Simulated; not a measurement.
# SnSe2: single-point calculation

- system: SnSe2 (P-3m1, 12 atoms in the cell)
- method: DFT PBE+D3(BJ), scalar-relativistic, plane waves, PAW, no spin polarisation

The structure derives from an entry of the Crystallography Open Database. It belongs to a series of runs on one base structure; here: the relaxed cell repeated 4 times.

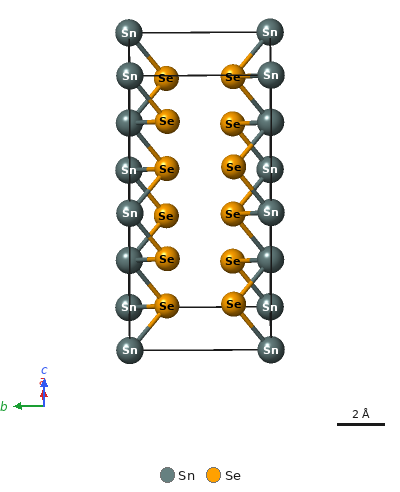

Fig. 1: The input geometry (ball-and-stick view of the cell of the calculation, seen at an oblique angle). An atom can appear more than once, as a periodic image. Near neighbours in the periodic cell (some may lie outside the picture): Sn has 6 Se at 2.73 Å; Se has 3 Sn at 2.73 Å.

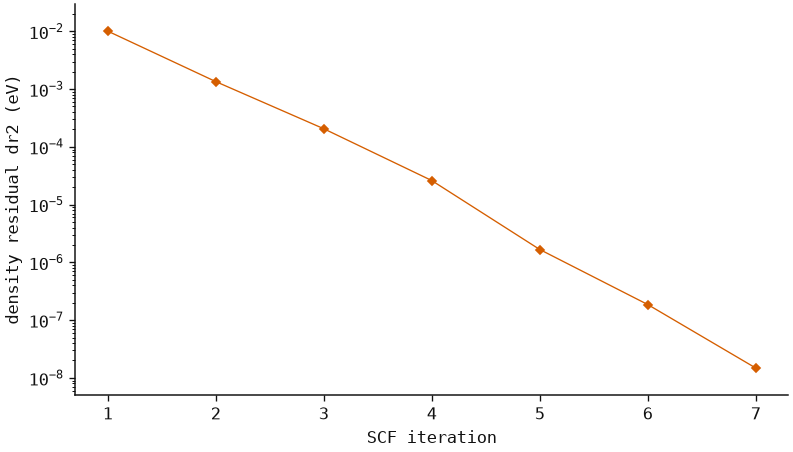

Fig. 2: Convergence of the self-consistent field: density residual dr2 against the SCF iteration. The residual falls at every step.

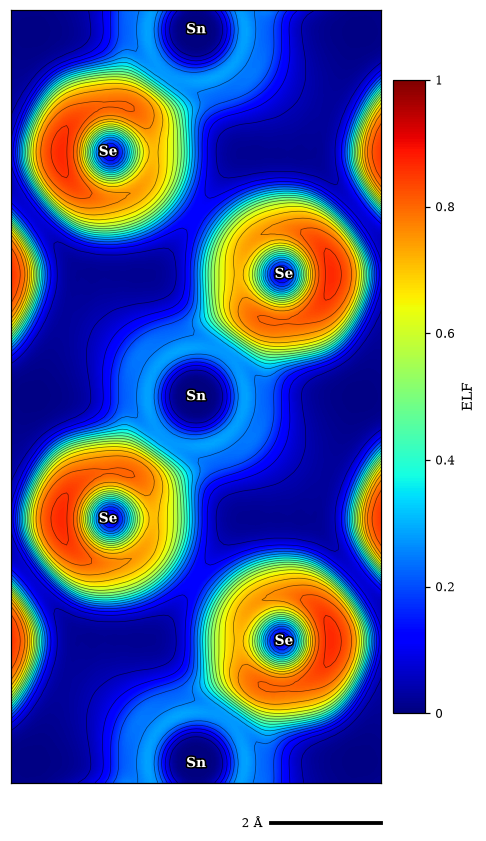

Fig. 3: ELF on the (100) plane of the calculation cell. The section cuts through Sn and Se sites. Sn–Se (2.73 Å): the ELF is about 0.60 at the midpoint. In a PAW calculation such maps are meaningful between the atoms, not at the nuclei.

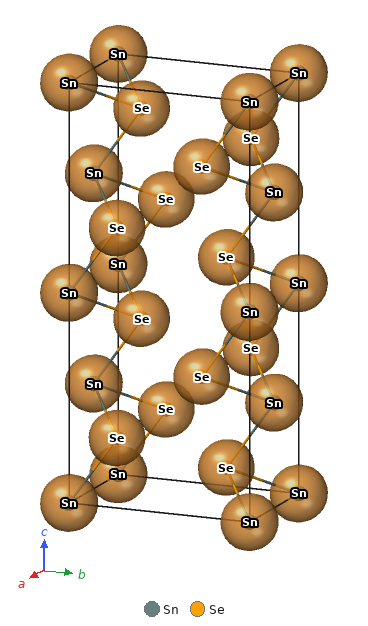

Fig. 4: Isosurface of the valence electron density at 0.8 e/Å³ (orange), seen slightly off an axis. Sticks mark near contacts. The outline is the calculation cell. At this value the density breaks into separate islands; it holds about 70 % of the electrons treated as valence (semicore included). It is pinched off along the Sn–Se (2.73 Å) contacts. On the grid the lowest density along these lines, outside the cores, is 0.37 e/Å³ (Sn–Se, 2.73 Å).

The input that produced these results follows, with the program's output.

**Input**
```yaml
crystal:
  lattice:
    - [1.9195242978, -3.3247136102, 0.0]
    - [0.0, 0.0, -6.0116311105]
    - [11.5171457869, 6.6494272204, 0.0]
  atoms:
    - { symbol: Sn, position: [0.0, 0.0, 0.0] }
    - { symbol: Sn, position: [0.5, 0.0, 0.25] }
    - { symbol: Sn, position: [0.0, 0.0, 0.5] }
    - { symbol: Sn, position: [0.5, 0.0, 0.75] }
    - { symbol: Se, position: [0.5, 0.734847004, 0.0833333333] }
    - { symbol: Se, position: [0.0, 0.734847004, 0.3333333333] }
    - { symbol: Se, position: [0.5, 0.734847004, 0.5833333333] }
    - { symbol: Se, position: [0.0, 0.734847004, 0.8333333333] }
    - { symbol: Se, position: [0.0, 0.265152996, 0.1666666667] }
    - { symbol: Se, position: [0.5, 0.265152996, 0.4166666667] }
    - { symbol: Se, position: [0.0, 0.265152996, 0.6666666667] }
    - { symbol: Se, position: [0.5, 0.265152996, 0.9166666667] }
basis:
  ecutwfc: 420
kpoints:
  mp_grid: { grid: [9, 6, 3] }
hamiltonian:
  xc: pbe
  dispersion: d3bj
scf:
  occupations: { method: gaussian, width: 0.03 }
output:
  forces: true
  stress: true
  eigenvalues: true
  write_density: true
  write_potential: true
  elf: true
  volumetric_format: npy
```

Launched with:
```bash
dft run input.yaml --threads 2 --pin off --max-ram 5120MiB --backend cpu --events-out ev --progress --plain --runs-dir out
```

**The program's output**
```
Engine: dft, x86_64-unknown-linux-gnu
Pseudopotentials: kind: paw
Pseudopotential: Sn, paw, valence charge 14, recommended cutoff 420 eV (normal), Sn.paw
Pseudopotential: Se, paw, valence charge 16, recommended cutoff 420 eV (normal), Se.paw
Functional definition: PBE
  parameter kappa = 0.804
  parameter beta = 0.06672455060314922
  exchange = pbe_x(kappa = kappa, mu = beta*pi^2/3)
  correlation = pbe_c(beta = beta)
Crystal: 12 atoms, lattice volume = 306.924 Å³
Basis set: ecut = 420 eV, 6001 PW (Γ), exchange–correlation on 54×90×180 points (8 copies of the dense FFT grid, shifted against one another)
Bands: 111, of which v1, the nominal top of the filled ones, is band 92 counted from 1 (91 counted from 0)
Symmetry: 16 space group operations
Space group: P-3m1 (ITA 164), of the structure as read, at distance tolerance 6.7e-5 Å
k-points: 50 of 162
Non-local potential: Sn, projectors of the file, l = 0: 2, l = 1: 2, l = 2: 2, l = 3: 2
Non-local potential: Se, projectors of the file, l = 0: 2, l = 1: 2, l = 2: 3, l = 3: 1
PAW form: soft (Blöchl's): semilocal exchange-correlation on the pseudo side does not see the compensation charge
PAW one-centre angular grid: Sn, 590 points (default); XC on 64 Gauss nodes
PAW one-centre angular grid: Se, 590 points (default); XC on 64 Gauss nodes
Initial density: superposition of atomic densities (neutral atoms: chi_scale 0, normalization atom), corrected by the library's trained network
Initial wavefunctions: pseudopotential atomic-orbital guess
Functional: x = pbe(κ = 0.804, μ = 0.2195149727645171), c = pbe(β = 0.06672455060314922)
SCF iter   1: F=—  HF=-67857.694089 eV  |F-HF|=—  |Δ(HF+E_count)|=         —  Δρ=1.66e-3  dr2=1.01e-2  ethr=1.77e-3  ⟨swp⟩=6.0  Hψ=20513  notcnv=0  defer=57
preconditioner: auto → Resta (q_TF=auto, 2.505 Å⁻¹)  ε∞=2.9  [insulator: Δε(μ)=0.377 eV  Ē_g=15.883 eV  σ=0.030 eV  W_gap=1.00  n_scr=84 (ndim 8)  ℏωp=21.6 eV  f_vac=0.044  D(μ)=0.00/eV (n_scr^D=0)  ε∞_Penn≈2.9]
SCF iter   2: F=—  HF=-67857.689752 eV  |F-HF|=—  |Δ(HF+E_count)|=   4.34e-3  Δρ=7.66e-4  dr2=1.35e-3  ethr=5.51e-6  ⟨swp⟩=2.0  Hψ=11168  notcnv=0  defer=599
SCF iter   3: F=—  HF=-67857.690210 eV  |F-HF|=—  |Δ(HF+E_count)|=   4.58e-4  Δρ=3.23e-4  dr2=2.06e-4  ethr=7.35e-7  ⟨swp⟩=2.0  Hψ=9402  notcnv=0  defer=599
SCF iter   4: F=—  HF=-67857.690316 eV  |F-HF|=—  |Δ(HF+E_count)|=   1.06e-4  Δρ=1.08e-4  dr2=2.61e-5  ethr=1.12e-7  ⟨swp⟩=3.0  Hψ=8482  notcnv=0  defer=599
SCF iter   5: F=—  HF=-67857.690186 eV  |F-HF|=—  |Δ(HF+E_count)|=   1.30e-4  Δρ=2.09e-5  dr2=1.67e-6  ethr=1.42e-8  ⟨swp⟩=2.0  Hψ=6397  notcnv=0  defer=599
SCF iter   6: F=—  HF=-67857.690188 eV  |F-HF|=—  |Δ(HF+E_count)|=   1.93e-6  Δρ=6.68e-6  dr2=1.86e-7  ethr=9.07e-10  ⟨swp⟩=2.0  Hψ=7397  notcnv=0  defer=599
SCF iter   7: F=-67857.690189 eV  HF=-67857.690189 eV  |F-HF|=2.66e-8  |Δ(HF+E_count)|=   3.18e-7  Δρ=2.19e-6  dr2=1.48e-8  ethr=5.43e-11  ⟨swp⟩=14.2  Hψ=41651  notcnv=0
SCF 1 converged in 7 iterations: F = -67857.690189 eV  dr2 = 1.48e-8
  greatest PAW one-centre occupation: 1.000 electrons in one spin orbital (limit 2), on the Se atom at site 7 (counted from 0), in its partial waves of l = 2
SCF converged after 7 iterations
Free energy (F): -67857.690189 eV
Harris-Foulkes:  -67857.690189 eV  (|F-HF|=2.66e-8)
Internal energy: -67857.690189 eV  (E = F + TS)
E sigma→0 (E₀):  -67857.690189 eV
Fermi energy:    8.580128 eV
--- Per-component energies (eV) ---
  E_band       = -3407.742922
  E_kinetic    = 1697.660885
  E_local      = -23446.407713  (includes V_loc(G=0)·N_el)
  E_nonlocal   = -4889.395964
  E_hartree    = 12046.983037
  E_xc         = -2358.883288
  E_vxc        = -1164.675696  (∫ρ·V_xc dr)
  E_paw        = -31854.412524  (= ΣΔE_a)
  E_vpaw       = 301.115700  (= ΣTr[D̂ρ^β])
  E_aug_tail   = -0.004813  (compensation charges beyond the density's cutoff)
  E_ewald      = -19048.861641
  E_disp       = -4.368169  (pairwise vdW)
  E_smearing   = -0.000000  (= −TS)
  E_closure    = -0.000000  (closes the sum)
  Σ components = -67857.690189   (vs F -67857.690189, Δ=0.00e0)
--- Forces (eV/Å), atoms counted from 1 ---
  atom   1  Sn     0.00000000     0.00000000     0.00000000
  atom   2  Sn     0.00000000    -0.00000000     0.00000000
  atom   3  Sn     0.00000000    -0.00000000     0.00000000
  atom   4  Sn     0.00000000     0.00000000     0.00000000
  atom   5  Se     0.00017598     0.00010160    -0.00106464
  atom   6  Se     0.00017598     0.00010160    -0.00106464
  atom   7  Se     0.00017598     0.00010160    -0.00106464
  atom   8  Se     0.00017598     0.00010160    -0.00106464
  atom   9  Se    -0.00017598    -0.00010160     0.00106464
  atom  10  Se    -0.00017598    -0.00010160     0.00106464
  atom  11  Se    -0.00017598    -0.00010160     0.00106464
  atom  12  Se    -0.00017598    -0.00010160     0.00106464
  max |Σ_I F_I| component: 6.94e-18 eV/Å
--- Stress (GPa, compression-positive) ---
        0.013211      -0.004534       0.002208
       -0.004534       0.018446       0.001275
        0.002208       0.001275      -0.013342
  P = ⅓ Tr σ = 0.0061 GPa (0.061 kbar)
--- Band table (eV; the first three rows and the last of 50) ---
  k-point 0: bands = ["-38.6020", "-38.6019", "-38.6019", "-38.6019", "-38.6019", "-38.6019", "-38.6019", "-38.6019", "-38.6019", "-38.6018", "-38.6017", "-38.6017", "-38.6016", "-38.6016", "-38.6014", "-38.6013", "-38.5819", "-38.5819", "-38.5819", "-38.5819", "-38.5818", "-38.5818", "-38.5818", "-38.5817", "-38.5814", "-38.5813", "-38.5813", "-38.5811", "-38.5810", "-38.5810", "-38.5810", "-38.5810", "-38.5735", "-38.5734", "-38.5734", "-38.5734", "-38.5732", "-38.5732", "-38.5732", "-38.5731", "-13.0506", "-13.0251", "-13.0251", "-13.0031", "-13.0031", "-12.9874", "-12.9874", "-12.9818", "-12.9805", "-12.9711", "-12.9711", "-12.9697", "-12.9584", "-12.9583", "-12.9543", "-12.9543", "-12.9539", "-12.9539", "-12.9399", "-12.9378", "-5.5464", "-4.9798", "-4.9798", "-4.0058", "-3.8482", "-3.5537", "-3.5537", "-3.4814", "1.2157", "1.9006", "1.9480", "1.9480", "4.0371", "4.7401", "4.7401", "5.1532", "5.7290", "5.8926", "5.8926", "6.3868", "6.3868", "6.7136", "7.6732", "7.6734", "7.8389", "7.8391", "8.0124", "8.0419", "8.0419", "8.1668", "8.1668", "8.2684", "9.0993", "9.5029", "10.1684", "10.1684", "11.3170", "11.8963", "12.0653", "12.0653", "12.8803", "12.8803", "13.2896", "13.3686", "13.3686", "13.4043", "13.6995", "13.6995", "14.6177", "14.6177", "15.2177"]
  k-point 1: bands = ["-38.6019", "-38.6019", "-38.6019", "-38.6019", "-38.6019", "-38.6019", "-38.6019", "-38.6018", "-38.6018", "-38.6018", "-38.6018", "-38.6017", "-38.6015", "-38.6015", "-38.6015", "-38.6014", "-38.5819", "-38.5819", "-38.5819", "-38.5819", "-38.5818", "-38.5818", "-38.5818", "-38.5817", "-38.5814", "-38.5814", "-38.5812", "-38.5812", "-38.5810", "-38.5810", "-38.5810", "-38.5810", "-38.5735", "-38.5734", "-38.5733", "-38.5733", "-38.5733", "-38.5732", "-38.5732", "-38.5731", "-13.0471", "-13.0376", "-13.0134", "-13.0057", "-13.0006", "-12.9942", "-12.9834", "-12.9820", "-12.9793", "-12.9760", "-12.9680", "-12.9660", "-12.9613", "-12.9601", "-12.9582", "-12.9573", "-12.9483", "-12.9459", "-12.9423", "-12.9399", "-5.4802", "-5.2861", "-4.5962", "-4.2099", "-3.8074", "-3.6967", "-3.4420", "-3.4310", "1.3644", "1.7007", "1.9282", "1.9805", "4.1130", "4.2883", "5.1130", "5.3107", "5.6410", "5.8062", "6.0318", "6.6751", "6.7982", "6.8347", "6.9931", "7.3141", "7.4654", "7.5530", "8.0370", "8.0600", "8.1000", "8.1774", "8.3078", "8.3654", "9.5674", "9.7572", "9.7829", "10.3827", "11.6995", "11.9379", "11.9530", "12.0696", "12.6190", "12.8921", "12.9868", "13.2145", "13.3182", "13.3743", "13.5151", "13.8179", "14.6137", "15.0474", "15.3761"]
  k-point 2: bands = ["-38.6019", "-38.6019", "-38.6019", "-38.6019", "-38.6019", "-38.6019", "-38.6019", "-38.6019", "-38.6019", "-38.6018", "-38.6017", "-38.6017", "-38.6016", "-38.6016", "-38.6014", "-38.6013", "-38.5819", "-38.5818", "-38.5818", "-38.5818", "-38.5818", "-38.5818", "-38.5817", "-38.5817", "-38.5814", "-38.5813", "-38.5813", "-38.5812", "-38.5811", "-38.5810", "-38.5810", "-38.5810", "-38.5735", "-38.5734", "-38.5734", "-38.5734", "-38.5732", "-38.5732", "-38.5732", "-38.5731", "-13.0507", "-13.0251", "-13.0251", "-13.0031", "-13.0031", "-12.9874", "-12.9874", "-12.9818", "-12.9806", "-12.9711", "-12.9711", "-12.9697", "-12.9584", "-12.9583", "-12.9543", "-12.9543", "-12.9539", "-12.9539", "-12.9399", "-12.9377", "-5.4894", "-4.9275", "-4.9271", "-3.9755", "-3.9668", "-3.6480", "-3.6432", "-3.5048", "1.1668", "1.9443", "2.1115", "2.1317", "3.8342", "4.5904", "5.1113", "5.3682", "5.7879", "5.8136", "5.9270", "6.4009", "6.4790", "7.0552", "7.4705", "7.5881", "7.6056", "7.6057", "7.8653", "7.9295", "7.9297", "7.9790", "8.1496", "8.1965", "9.1928", "9.6752", "9.7547", "10.3468", "11.3137", "12.0368", "12.0408", "12.4434", "12.7789", "12.7789", "13.2788", "13.3369", "13.5355", "13.6665", "13.7060", "14.2583", "14.3220", "14.5150", "15.0363"]
  k-point 49: bands = ["-38.6019", "-38.6018", "-38.6018", "-38.6018", "-38.6018", "-38.6018", "-38.6018", "-38.6017", "-38.6015", "-38.6015", "-38.6015", "-38.6015", "-38.6014", "-38.6014", "-38.6014", "-38.6014", "-38.5817", "-38.5817", "-38.5817", "-38.5817", "-38.5816", "-38.5816", "-38.5816", "-38.5816", "-38.5815", "-38.5815", "-38.5815", "-38.5814", "-38.5814", "-38.5813", "-38.5813", "-38.5813", "-38.5732", "-38.5732", "-38.5732", "-38.5732", "-38.5731", "-38.5731", "-38.5731", "-38.5731", "-13.0461", "-13.0456", "-13.0373", "-13.0358", "-12.9965", "-12.9896", "-12.9871", "-12.9834", "-12.9786", "-12.9774", "-12.9738", "-12.9713", "-12.9515", "-12.9491", "-12.9438", "-12.9428", "-12.9390", "-12.9390", "-12.9387", "-12.9381", "-4.0834", "-4.0010", "-3.8004", "-3.7571", "-3.6386", "-3.6271", "-3.5856", "-3.5466", "1.0603", "1.1217", "1.2291", "1.4166", "3.4769", "3.5995", "3.7141", "3.9229", "4.6275", "5.2522", "5.2907", "5.2939", "5.8501", "5.8511", "5.8725", "6.2168", "7.3538", "7.4849", "7.5260", "7.5773", "7.5794", "7.6888", "7.7479", "7.8763", "9.1835", "9.4176", "9.8363", "10.0635", "12.4227", "12.4680", "12.5664", "12.7108", "13.1373", "13.1704", "13.3151", "13.6196", "13.7020", "13.7350", "13.8791", "14.0917", "14.4008", "14.6284", "14.8344"]
```

**Results in brief**

- outcome: converged
- space group (tolerance 0.01 Å): P-3m1 (164)
- electrons treated: 184
- free energy: −67857.6902 eV
- Fermi energy: 8.580 eV
- gap on the k-point mesh: 0.36 eV
- pressure: 0.01 GPa
- largest force (length of the vector): 0.001 eV/Å
- hardware: 2 threads of Intel Xeon @ 2.50GHz (Skylake/Cascade Lake), 192 GiB of memory available, shared host
- wall time: 78 s (CPU time 2.5 min)
- peak memory: 1.5 GiB
